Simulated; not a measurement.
## C₂H₁₀BGa: single-point calculation

C₂H₁₀BGa (GaMe2(k2-BH4)), computed with RKS PBE0-DH/def2-SVP.

Some settings of this run were made unusual or wrong on purpose. The geometry comes from this level: r2SCAN-D4/def2-SVP.

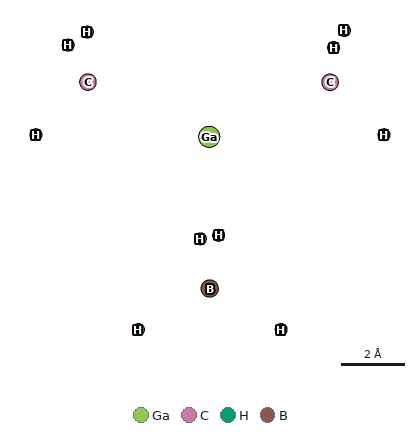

The structure (ball-and-stick view, seen on its broad side).

The input:
```yaml
crystal:
  periodic: [false, false, false]
  atoms:
    - {symbol: Ga, position_ang: [0.345749, -0.321319, 0.243829]}
    - {symbol: C, position_ang: [-0.758437, -1.351873, 4.268754]}
    - {symbol: H, position_ang: [-0.664554, -3.749110, 4.610023]}
    - {symbol: H, position_ang: [-2.994083, -0.580263, 4.781712]}
    - {symbol: H, position_ang: [0.777401, -0.338840, 5.848541]}
    - {symbol: C, position_ang: [3.796003, -1.315895, -2.119960]}
    - {symbol: H, position_ang: [3.579087, -0.466562, -4.375597]}
    - {symbol: H, position_ang: [4.111325, -3.716650, -2.221399]}
    - {symbol: H, position_ang: [5.799141, -0.368005, -1.136045]}
    - {symbol: B, position_ang: [-2.888170, 2.519828, -2.043178]}
    - {symbol: H, position_ang: [-5.106169, 3.271772, -0.778976]}
    - {symbol: H, position_ang: [-2.418294, 3.307397, -4.541608]}
    - {symbol: H, position_ang: [-2.874584, -0.315512, -2.061001]}
    - {symbol: H, position_ang: [-0.704372, 3.425031, -0.475094]}
basis:
  gaussian: {orbitals: def2-SVP}
hamiltonian: {xc: {name: PBE0-DH}}
```

Run on 2 CPU threads, shared host.

Command:
```bash
dft run in.yaml --threads 2 --pin off --events-out ev --progress --plain --max-ram 32768MiB --backend cpu
```

The program's output:
```
Functional definition: PBE0-DH
  name "PBE0-DH"
  cite "Brémond & Adamo, J. Chem. Phys. 135, 024106 (2011) doi:10.1063/1.3604569"
  cite "Perdew, Burke & Ernzerhof, Phys. Rev. Lett. 77, 3865 (1996) doi:10.1103/PhysRevLett.77.3865"
  parameter a = 1/2
  parameter c = 1/8
  exchange = (1 - a)*pbe_x + a*exact_x
  correlation = (1 - c)*pbe_c + c*(mp2_os + mp2_ss)
1261 factors; integrals over basis functions are off by at most 4.9e-4 eV
mean field evaluation 1: about -55204.0145 eV, gradient 3.0e1 eV
mean field evaluation 2: about -55204.0340 eV, gradient 3.0e1 eV
mean field evaluation 4: about -55197.4752 eV, gradient 4.1e1 eV
mean field evaluation 8: about -55201.5610 eV, gradient 1.9e1 eV
mean field evaluation 16: about -55209.5014 eV, gradient 7.1e-2 eV
mean field evaluation 32: about -55209.5316 eV, gradient 6.3e-4 eV
mean field evaluation 64: about -55209.5311 eV, gradient 1.4e-1 eV
mean field evaluation 96: about -55209.4911 eV, gradient 2.6e-2 eV
mean field -55209.53162670 eV, -2028.9128649168 hartree, gradient 4.6e-6 eV, S^2 0.000000; 7 other end points of the search recorded, 0 dependent functions left out; unrestricted orbitals would lower it
12 core orbitals not correlated: weight in the atoms' cores, before any rotation towards them, 1.000 or more for the frozen orbitals, at most 0.000 for the correlated occupied ones
reference -55209.53167962 eV, -2028.9128668615 hartree; 17, 17 occupied and 95, 95 virtual orbitals, 1261 factors
second order -40.24745113 eV of doubles, -0.00000000 eV of singles
Total energy: -55214.56261101 eV, -2029.0977501800 hartree
```

What the run reported:

- outcome: converged
- total energy: −55214.5626 eV
- mean-field energy: −55209.5317 eV
- SCF solution under orbital rotations: stable within restricted orbitals
- wall time: 19 s (CPU time 25 s)
- peak memory: 0.4 GiB

Diagnosis:

A setting was made wrong on purpose: apart. The run converged all the same; its numbers are those of the faulty input and shouldn't be used.

Hardware: 2 threads of AMD EPYC 7R13. The machine was shared with other jobs. The program was a development build.
